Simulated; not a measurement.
**C₄H₁₂FNZr: a spread of methods and bases**

How do the results and run time of C₄H₁₂FNZr respond when the settings are drawn wide?

Program: an electronic-structure code, Gaussian basis. Level of theory: the settings change from run to run. These are calculated values, not measurements.

1 further run of the same task is left out (it didn't finish).

### 1 The geometry

The structure was relaxed beforehand with PBE0-D4 in a triple-zeta def2 set. Zr takes a core potential in def2 sets; no spin-orbit term is included.

19 atoms, charge 0, spin multiplicity 1.

Atoms are counted from 1 here; the program's logs count them from 0.

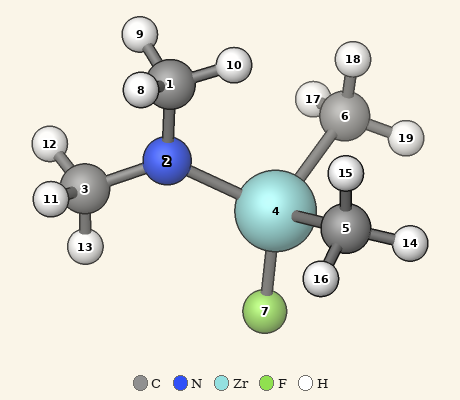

The geometry (carbon grey, nitrogen blue, zirconium light teal, fluorine green, hydrogen white); atoms are numbered from 1 in the order of the file.

### 2 HSE06/def2-mTZVPP

Set apart from the defaults: D3(BJ) dispersion, the search for lower states set to off.

in.yaml reads:

```yaml
crystal:
  periodic: [false, false, false]
  atoms:
    - {symbol: C, position_ang: [0.568846, 1.660854, -0.500511]}
    - {symbol: N, position_ang: [1.073269, 0.366030, -0.105783]}
    - {symbol: C, position_ang: [2.512038, 0.296316, -0.083730]}
    - {symbol: Zr, position_ang: [-0.300284, -1.040833, 0.322522]}
    - {symbol: C, position_ang: [-1.595031, -1.249341, -1.483510]}
    - {symbol: C, position_ang: [-1.624609, -0.192093, 1.906430]}
    - {symbol: F, position_ang: [0.468304, -2.715277, 0.847547]}
    - {symbol: H, position_ang: [0.897723, 1.933032, -1.512854]}
    - {symbol: H, position_ang: [0.897591, 2.451566, 0.187780]}
    - {symbol: H, position_ang: [-0.527867, 1.671789, -0.503535]}
    - {symbol: H, position_ang: [2.940449, 0.506868, -1.073606]}
    - {symbol: H, position_ang: [2.939346, 1.022802, 0.621549]}
    - {symbol: H, position_ang: [2.847006, -0.698998, 0.219485]}
    - {symbol: H, position_ang: [-2.488027, -1.843299, -1.248821]}
    - {symbol: H, position_ang: [-1.937450, -0.282684, -1.870685]}
    - {symbol: H, position_ang: [-1.071369, -1.759965, -2.300687]}
    - {symbol: H, position_ang: [-1.073871, 0.018738, 2.830884]}
    - {symbol: H, position_ang: [-2.094749, 0.746237, 1.587964]}
    - {symbol: H, position_ang: [-2.431314, -0.891760, 2.159560]}
basis:
  gaussian: {orbitals: def2-mTZVPP}
hamiltonian: {xc: {name: HSE06}, dispersion: d3bj}
scf: {lower_state_search: off}
output: {forces: true}
```

Command:

```sh
$ dft run in.yaml --threads 2 --pin off --events-out ev --progress --plain --max-ram 32768MiB --backend cpu
```

Output (excerpt; [...] marks lines left out):

```text
Functional definition: HSE06
  name "HSE06"
  cite "Heyd, Scuseria & Ernzerhof, J. Chem. Phys. 118, 8207 (2003) doi:10.1063/1.1564060"
  cite "Krukau, Vydrov, Izmaylov & Scuseria, J. Chem. Phys. 125, 224106 (2006) doi:10.1063/1.2404663"
  cite "Heyd & Scuseria, J. Chem. Phys. 120, 7274 (2004) doi:10.1063/1.1668634"
  cite "Ernzerhof & Perdew, J. Chem. Phys. 109, 3313 (1998) doi:10.1063/1.476928"
  cite "Perdew, Burke & Ernzerhof, Phys. Rev. Lett. 77, 3865 (1996) doi:10.1103/PhysRevLett.77.3865"
  parent pbe
[...]
  # The whole range is PBE's own exchange, as in plane waves. The composition of these papers is wPBEh.
[...]
2101 factors; integrals over basis functions are off by at most 1.2e-3 eV
148 factors; integrals over basis functions are off by at most 4.5e-7 eV
[...]
mean field -9826.59384193 eV, -361.1206629864 hartree, gradient 6.3e-6 eV, S^2 0.000000; 0 other end points of the search recorded, 0 dependent functions left out
[...]
reference -9826.59391320 eV, -361.1206656054 hartree; 32, 32 occupied and 185, 185 virtual orbitals, 2101 factors
Total energy: -9826.92525693 eV, -361.1328422629 hartree
Atom 0 at     0.568846     1.660854    -0.500511 Å, force    -0.002485     0.056695    -0.016268 eV/Å
Atom 1 at     1.073269     0.366030    -0.105783 Å, force     0.085736     0.097790    -0.031995 eV/Å
Atom 2 at     2.512038     0.296316    -0.083730 Å, force     0.047585     0.004947     0.001415 eV/Å
[...]
Atom 4 at    -1.595031    -1.249341    -1.483510 Å, force    -0.034649    -0.004547    -0.031777 eV/Å
Atom 5 at    -1.624609    -0.192093     1.906430 Å, force    -0.036723     0.017521     0.029923 eV/Å
Atom 6 at     0.468304    -2.715277     0.847547 Å, force     0.147670    -0.316266     0.097998 eV/Å
Atom 7 at     0.897723     1.933032    -1.512854 Å, force     0.002452    -0.001000    -0.020970 eV/Å
Atom 8 at     0.897591     2.451566     0.187780 Å, force     0.002204     0.010971     0.017414 eV/Å
Atom 9 at    -0.527867     1.671789    -0.503535 Å, force    -0.018718    -0.001147     0.000902 eV/Å
Atom 10 at     2.940449     0.506868    -1.073606 Å, force     0.003433    -0.001516    -0.018915 eV/Å
Atom 11 at     2.939346     1.022802     0.621549 Å, force     0.004471     0.008654     0.015520 eV/Å
Atom 12 at     2.847006    -0.698998     0.219485 Å, force    -0.001044    -0.023990     0.007052 eV/Å
Atom 13 at    -2.488027    -1.843299    -1.248821 Å, force    -0.027191    -0.009032    -0.006229 eV/Å
Atom 14 at    -1.937450    -0.282684    -1.870685 Å, force    -0.014296     0.017469    -0.020224 eV/Å
Atom 15 at    -1.071369    -1.759965    -2.300687 Å, force     0.004753    -0.009809    -0.024911 eV/Å
Atom 16 at    -1.073871     0.018738     2.830884 Å, force     0.005150     0.009834     0.024806 eV/Å
Atom 17 at    -2.094749     0.746237     1.587964 Å, force    -0.017979     0.022962     0.004199 eV/Å
Atom 18 at    -2.431314    -0.891760     2.159560 Å, force    -0.024960    -0.007057     0.012897 eV/Å
Dipole moment:     0.216149     0.442540    -0.134729 e Å
Checks for a lower state left out: stability, starts, cluster_reference, orbital_swaps, neighbouring_geometries, increment
```

Wall time 13 s (2 threads, shared host).

Largest force 0.363 eV/Å, dipole 2.45 D.

### 3 revPBE/x2c-TZVPPall

Options: atoms shaken by 0.15 Å, D3(BJ) with three-body dispersion, the search for lower states set to full.

in.yaml reads:

```yaml
crystal:
  periodic: [false, false, false]
  atoms:
    - {symbol: C, position_ang: [0.596488, 1.412130, -0.574499]}
    - {symbol: N, position_ang: [1.240095, 0.258850, -0.390557]}
    - {symbol: C, position_ang: [2.320912, 0.151524, -0.012819]}
    - {symbol: Zr, position_ang: [-0.369317, -0.909149, 0.655671]}
    - {symbol: C, position_ang: [-1.924885, -1.327915, -1.422090]}
    - {symbol: C, position_ang: [-1.652900, -0.008060, 2.085882]}
    - {symbol: F, position_ang: [0.320342, -2.991365, 0.939872]}
    - {symbol: H, position_ang: [0.790923, 1.779083, -1.451500]}
    - {symbol: H, position_ang: [0.899343, 2.716113, 0.135989]}
    - {symbol: H, position_ang: [-0.623779, 1.729420, -0.271358]}
    - {symbol: H, position_ang: [2.685857, 0.696130, -1.033317]}
    - {symbol: H, position_ang: [3.168566, 0.871464, 0.685475]}
    - {symbol: H, position_ang: [3.009741, -1.082639, 0.076299]}
    - {symbol: H, position_ang: [-2.325291, -1.994394, -1.036242]}
    - {symbol: H, position_ang: [-1.876597, -0.302298, -1.622535]}
    - {symbol: H, position_ang: [-0.946694, -1.538150, -1.975014]}
    - {symbol: H, position_ang: [-1.059135, 0.255833, 2.941817]}
    - {symbol: H, position_ang: [-2.225027, 0.510022, 1.268988]}
    - {symbol: H, position_ang: [-2.394610, -1.029620, 2.266110]}
basis:
  gaussian: {orbitals: x2c-TZVPPall}
hamiltonian: {xc: {name: revPBE}, dispersion: d3bjatm}
scf: {lower_state_search: full}
output: {forces: true}
```

Command:

```sh
$ dft run in.yaml --threads 2 --pin off --events-out ev --progress --plain --max-ram 32768MiB --backend cuda --devices 0, --max-vram 18GiB
```

Output (excerpt; [...] marks lines left out):

```text
Functional definition: revPBE
  name "revPBE"
  cite "Zhang & Yang, Phys. Rev. Lett. 80, 890 (1998) doi:10.1103/PhysRevLett.80.890"
  cite "Perdew, Burke & Ernzerhof, Phys. Rev. Lett. 77, 3865 (1996) doi:10.1103/PhysRevLett.77.3865"
[...]
2278 factors; their error is unknown
[...]
mean field -106460.34158354 eV, -3912.3453917838 hartree, gradient 1.8e-5 eV, S^2 0.000000; 4 other end points of the search recorded, 0 dependent functions left out
[...]
reference -106460.34168615 eV, -3912.3453955546 hartree; 46, 46 occupied and 387, 387 virtual orbitals, 2278 factors
Total energy: -106461.40947548 eV, -3912.3846360889 hartree
Relativity: scalar
Atom 0 at     0.596488     1.412130    -0.574499 Å, force    -4.277434     5.273285     5.359172 eV/Å
Atom 1 at     1.240095     0.258850    -0.390557 Å, force   -21.136891    -2.425892     1.220374 eV/Å
[...]
Atom 9 at    -0.623779     1.729420    -0.271358 Å, force     2.628205    -2.015296    -0.892354 eV/Å
Atom 10 at     2.685857     0.696130    -1.033317 Å, force     2.964339    -0.821357     0.653532 eV/Å
Atom 11 at     3.168566     0.871464     0.685475 Å, force    -2.942259    -1.246496    -0.347615 eV/Å
Atom 12 at     3.009741    -1.082639     0.076299 Å, force    -2.304944     2.997088    -0.344467 eV/Å
Atom 13 at    -2.325291    -1.994394    -1.036242 Å, force    -7.909063   -10.778518     5.974828 eV/Å
Atom 14 at    -1.876597    -0.302298    -1.622535 Å, force    -2.014013     1.746780    -0.013778 eV/Å
Atom 15 at    -0.946694    -1.538150    -1.975014 Å, force    -0.983667    -0.920295     0.377430 eV/Å
Atom 16 at    -1.059135     0.255833     2.941817 Å, force    -0.454938     1.131564     0.652036 eV/Å
Atom 17 at    -2.225027     0.510022     1.268988 Å, force     0.263173     0.874003     1.246796 eV/Å
Atom 18 at    -2.394610    -1.029620     2.266110 Å, force     1.894328     2.499778     0.024848 eV/Å
Dipole moment:    -0.126380     0.668717     0.199302 e Å
```

Run time: 16 s. Hardware: 1 × H100 (card shared with other runs) with 2 threads, shared host; peak host memory 0.99 GiB.

Largest force 23.925 eV/Å, dipole 3.41 D.

### 4 LC-wPBE/STO-3G

Options: atoms shaken by 0.15 Å, a grid of angular degree 47, relativity set to none, high accuracy.

in.yaml reads:

```yaml
crystal:
  periodic: [false, false, false]
  atoms:
    - {symbol: C, position_ang: [0.571802, 1.709339, -0.744671]}
    - {symbol: N, position_ang: [1.154903, 0.456009, -0.325310]}
    - {symbol: C, position_ang: [2.568968, 0.107291, -0.135848]}
    - {symbol: Zr, position_ang: [-0.283054, -1.023846, 0.469327]}
    - {symbol: C, position_ang: [-1.443901, -1.095267, -1.469198]}
    - {symbol: C, position_ang: [-1.622196, -0.274998, 1.689502]}
    - {symbol: F, position_ang: [0.501910, -2.788715, 0.868635]}
    - {symbol: H, position_ang: [0.808632, 2.042406, -1.268844]}
    - {symbol: H, position_ang: [0.994881, 2.678990, 0.141165]}
    - {symbol: H, position_ang: [-0.571879, 1.738265, -0.296922]}
    - {symbol: H, position_ang: [2.865144, 0.680818, -1.138198]}
    - {symbol: H, position_ang: [2.973096, 0.826349, 0.505736]}
    - {symbol: H, position_ang: [2.795089, -0.634934, 0.289999]}
    - {symbol: H, position_ang: [-2.639624, -2.014317, -1.375722]}
    - {symbol: H, position_ang: [-2.130143, -0.356648, -2.083862]}
    - {symbol: H, position_ang: [-1.061578, -1.704487, -2.243877]}
    - {symbol: H, position_ang: [-1.220944, 0.195608, 2.506776]}
    - {symbol: H, position_ang: [-2.220290, 0.880790, 1.327107]}
    - {symbol: H, position_ang: [-2.415286, -0.755446, 2.356596]}
basis:
  gaussian: {orbitals: STO-3G, final_grid: {core_spheres: 20, valence_spheres: 16, degree: 47}}
hamiltonian: {xc: {name: LC-wPBE}, pseudopotentials: {relativity: none}}
accuracy: high
output: {forces: true}
```

Command:

```sh
$ dft run in.yaml --threads 2 --pin off --events-out ev --progress --plain --max-ram 32768MiB --backend cpu
```

Output (excerpt; [...] marks lines left out):

```text
Functional definition: LC-wPBE
  name "LC-wPBE"
  cite "Vydrov & Scuseria, J. Chem. Phys. 125, 234109 (2006) doi:10.1063/1.2409292"
  cite "Heyd & Scuseria, J. Chem. Phys. 120, 7274 (2004) doi:10.1063/1.1668634"
  cite "Ernzerhof & Perdew, J. Chem. Phys. 109, 3313 (1998) doi:10.1063/1.476928"
  cite "Perdew, Burke & Ernzerhof, Phys. Rev. Lett. 77, 3865 (1996) doi:10.1103/PhysRevLett.77.3865"
  parent pbe
[...]
1568 factors; integrals over basis functions are off by at most 4.2e-9 eV
558 factors; integrals over basis functions are off by at most 1.9e-9 eV
[...]
mean field -103779.44087933 eV, -3813.8241080839 hartree, gradient 6.6e-8 eV, S^2 0.000000; 0 other end points of the search recorded, 0 dependent functions left out
[...]
reference -103779.44087933 eV, -3813.8241080839 hartree; 46, 46 occupied and 23, 23 virtual orbitals, 1568 factors
[...]
Atom 9 at    -0.571879     1.738265    -0.296922 Å, force     3.432008    -0.179461    -3.051453 eV/Å
Atom 10 at     2.865144     0.680818    -1.138198 Å, force     1.612792    -3.619255     1.747499 eV/Å
Atom 11 at     2.973096     0.826349     0.505736 Å, force     1.023393     2.178149     2.265472 eV/Å
Atom 12 at     2.795089    -0.634934     0.289999 Å, force     3.653043   -14.790886     5.511287 eV/Å
Atom 13 at    -2.639624    -2.014317    -1.375722 Å, force     4.907397     3.465035     0.673395 eV/Å
Atom 14 at    -2.130143    -0.356648    -2.083862 Å, force     2.318969    -0.483028     1.946061 eV/Å
Atom 15 at    -1.061578    -1.704487    -2.243877 Å, force     1.841766    -0.884653    -1.449158 eV/Å
Atom 16 at    -1.220944     0.195608     2.506776 Å, force     3.176359     1.739417     2.976704 eV/Å
Atom 17 at    -2.220290     0.880790     1.327107 Å, force     2.125070    -5.066684     0.538470 eV/Å
Atom 18 at    -2.415286    -0.755446     2.356596 Å, force     0.394606    -0.181987    -1.978782 eV/Å
Dipole moment:     0.225607     0.120337     0.515931 e Å
```

It took 13 s on 2 threads, shared host.

Largest force 72.184 eV/Å, dipole 2.77 D.

### 5 LC-wPBE/def2-TZVP

This run has unrestricted orbitals, atoms shaken by 0.15 Å, high accuracy.

in.yaml reads:

```yaml
crystal:
  periodic: [false, false, false]
  atoms:
    - {symbol: C, position_ang: [0.855181, 1.863554, -0.490576]}
    - {symbol: N, position_ang: [1.290947, 0.325175, -0.315999]}
    - {symbol: C, position_ang: [2.405447, 0.093235, -0.086933]}
    - {symbol: Zr, position_ang: [-0.252506, -1.240098, 0.224610]}
    - {symbol: C, position_ang: [-1.869795, -1.268011, -1.423609]}
    - {symbol: C, position_ang: [-1.442623, 0.026391, 1.879020]}
    - {symbol: F, position_ang: [0.384693, -2.797774, 0.852102]}
    - {symbol: H, position_ang: [0.950021, 2.012444, -1.452940]}
    - {symbol: H, position_ang: [0.765445, 2.429022, 0.030756]}
    - {symbol: H, position_ang: [-0.326577, 1.878618, -0.585735]}
    - {symbol: H, position_ang: [2.919154, 0.542808, -1.121207]}
    - {symbol: H, position_ang: [2.999920, 0.976968, 0.632522]}
    - {symbol: H, position_ang: [2.748466, -0.550953, 0.291349]}
    - {symbol: H, position_ang: [-2.455179, -1.942339, -1.180482]}
    - {symbol: H, position_ang: [-1.848812, -0.143715, -1.903322]}
    - {symbol: H, position_ang: [-1.393923, -1.740516, -2.480740]}
    - {symbol: H, position_ang: [-1.013822, -0.209687, 2.833776]}
    - {symbol: H, position_ang: [-2.109198, 0.794394, 1.654155]}
    - {symbol: H, position_ang: [-2.500082, -0.947465, 2.193785]}
basis:
  gaussian: {orbitals: def2-TZVP}
magnetization: {spin_polarized: true, initial_magnetization: 0}
hamiltonian: {xc: {name: LC-wPBE}}
accuracy: high
output: {forces: true}
```

The command is unchanged.

Output (excerpt; [...] marks lines left out):

```text
Functional definition: LC-wPBE
  name "LC-wPBE"
  cite "Vydrov & Scuseria, J. Chem. Phys. 125, 234109 (2006) doi:10.1063/1.2409292"
  cite "Heyd & Scuseria, J. Chem. Phys. 120, 7274 (2004) doi:10.1063/1.1668634"
  cite "Ernzerhof & Perdew, J. Chem. Phys. 109, 3313 (1998) doi:10.1063/1.476928"
  cite "Perdew, Burke & Ernzerhof, Phys. Rev. Lett. 77, 3865 (1996) doi:10.1103/PhysRevLett.77.3865"
  parent pbe
[...]
5728 factors; integrals over basis functions are off by at most 5.4e-8 eV
1153 factors; integrals over basis functions are off by at most 1.5e-8 eV
[...]
mean field -9817.99611272 eV, -360.8047022656 hartree, gradient 5.1e-8 eV, S^2 0.000000; 0 other end points of the search recorded, 0 dependent functions left out
[...]
reference -9817.99611272 eV, -360.8047022656 hartree; 32, 32 occupied and 266, 266 virtual orbitals, 5728 factors
[...]
Atom 9 at    -0.326577     1.878618    -0.585735 Å, force     1.464747    -1.147779     0.049100 eV/Å
Atom 10 at     2.919154     0.542808    -1.121207 Å, force     1.225233    -1.861491     1.720554 eV/Å
Atom 11 at     2.999920     0.976968     0.632522 Å, force    -1.211999    -1.745734    -0.947964 eV/Å
Atom 12 at     2.748466    -0.550953     0.291349 Å, force     8.121642   -17.488944     8.519330 eV/Å
Atom 13 at    -2.455179    -1.942339    -1.180482 Å, force    -7.408483    -5.316994     2.182756 eV/Å
Atom 14 at    -1.848812    -0.143715    -1.903322 Å, force    -1.541184    -2.753949     1.902632 eV/Å
Atom 15 at    -1.393923    -1.740516    -2.480740 Å, force    -0.751979     0.793534     2.808692 eV/Å
Atom 16 at    -1.013822    -0.209687     2.833776 Å, force     0.416480     1.277853     0.821164 eV/Å
Atom 17 at    -2.109198     0.794394     1.654155 Å, force    -0.496688     1.892102     0.154926 eV/Å
Atom 18 at    -2.500082    -0.947465     2.193785 Å, force     2.874589     2.359693    -1.393410 eV/Å
Dipole moment:    -0.062239    -0.067143    -0.066752 e Å
```

Run time: 1.9 min. Hardware: 2 threads, shared host; peak memory 3.6 GiB.

Largest force 30.772 eV/Å, dipole 0.54 D, ⟨S²⟩ 0.000.

### 6 B97M-V/x2c-TZVPPall

in.yaml reads:

```yaml
crystal:
  periodic: [false, false, false]
  atoms:
    - {symbol: C, position_ang: [0.568846, 1.660854, -0.500511]}
    - {symbol: N, position_ang: [1.073269, 0.366030, -0.105783]}
    - {symbol: C, position_ang: [2.512038, 0.296316, -0.083730]}
    - {symbol: Zr, position_ang: [-0.300284, -1.040833, 0.322522]}
    - {symbol: C, position_ang: [-1.595031, -1.249341, -1.483510]}
    - {symbol: C, position_ang: [-1.624609, -0.192093, 1.906430]}
    - {symbol: F, position_ang: [0.468304, -2.715277, 0.847547]}
    - {symbol: H, position_ang: [0.897723, 1.933032, -1.512854]}
    - {symbol: H, position_ang: [0.897591, 2.451566, 0.187780]}
    - {symbol: H, position_ang: [-0.527867, 1.671789, -0.503535]}
    - {symbol: H, position_ang: [2.940449, 0.506868, -1.073606]}
    - {symbol: H, position_ang: [2.939346, 1.022802, 0.621549]}
    - {symbol: H, position_ang: [2.847006, -0.698998, 0.219485]}
    - {symbol: H, position_ang: [-2.488027, -1.843299, -1.248821]}
    - {symbol: H, position_ang: [-1.937450, -0.282684, -1.870685]}
    - {symbol: H, position_ang: [-1.071369, -1.759965, -2.300687]}
    - {symbol: H, position_ang: [-1.073871, 0.018738, 2.830884]}
    - {symbol: H, position_ang: [-2.094749, 0.746237, 1.587964]}
    - {symbol: H, position_ang: [-2.431314, -0.891760, 2.159560]}
basis:
  gaussian: {orbitals: x2c-TZVPPall}
hamiltonian: {xc: {name: B97M-V}}
output: {forces: true}
```

Command:

```sh
$ dft run in.yaml --threads 2 --pin off --events-out ev --progress --plain --max-ram 32768MiB --backend cuda --devices 0, --max-vram 18GiB
```

Output (excerpt; [...] marks lines left out):

```text
Functional definition: B97M-V
  name "B97M-V"
  cite "Mardirossian & Head-Gordon, J. Chem. Phys. 142, 074111 (2015) doi:10.1063/1.4907719"
  cite "Becke, J. Chem. Phys. 107, 8554 (1997) doi:10.1063/1.475007"
  cite "Vydrov & Van Voorhis, J. Chem. Phys. 133, 244103 (2010) doi:10.1063/1.3521275"
  # Of w^i u^j: cxij and so on, Table III.
[...]
  gx(w, u) = cx00 + cx01*u + cx02*u^2 + (cx10 + cx11*u)*w
  gss(w, u) = css00 + css02*u^2 + css10*w + (css32*w^3 + css42*w^4)*u^2
  gos(w, u) = cos00 + cos01*u + cos03*u^3 + cos10*w + cos32*w^3*u^2
[...]
      + integral(e_c_pw_mod_opposite_spin*gos(b97_w_opposite, b97_u_opposite)) + vv10(b, c)
2278 factors; their error is unknown
[...]
mean field -106459.67161923 eV, -3912.3207710494 hartree, gradient 7.5e-5 eV, S^2 0.000000; 0 other end points of the search recorded, 0 dependent functions left out
[...]
Atom 9 at    -0.527867     1.671789    -0.503535 Å, force     0.196902    -0.028852     0.008408 eV/Å
Atom 10 at     2.940449     0.506868    -1.073606 Å, force    -0.057112    -0.026489     0.169161 eV/Å
Atom 11 at     2.939346     1.022802     0.621549 Å, force    -0.055645    -0.116881    -0.126615 eV/Å
Atom 12 at     2.847006    -0.698998     0.219485 Å, force    -0.082273     0.190500    -0.058270 eV/Å
Atom 13 at    -2.488027    -1.843299    -1.248821 Å, force     0.131759     0.094542    -0.061380 eV/Å
Atom 14 at    -1.937450    -0.282684    -1.870685 Å, force     0.039115    -0.159887     0.037353 eV/Å
Atom 15 at    -1.071369    -1.759965    -2.300687 Å, force    -0.102536     0.081453     0.116140 eV/Å
Atom 16 at    -1.073871     0.018738     2.830884 Å, force    -0.108363    -0.026180    -0.135539 eV/Å
Atom 17 at    -2.094749     0.746237     1.587964 Å, force     0.061037    -0.139856     0.071842 eV/Å
Atom 18 at    -2.431314    -0.891760     2.159560 Å, force     0.117040     0.126363    -0.021796 eV/Å
Dipole moment:     0.192343     0.392379    -0.118905 e Å
```

It took 11 s on 1 × H100 (card shared with other runs) with 2 threads, shared host; peak host memory 1.1 GiB.

Largest force 0.216 eV/Å, dipole 2.18 D.

(Continued in part 2 of 2.)

Hardware for the timed runs behind this: 2 threads (processor not recorded), plus one NVIDIA H100 GPU for 2 of the runs. Some GPUs were shared, and the program was a development build.
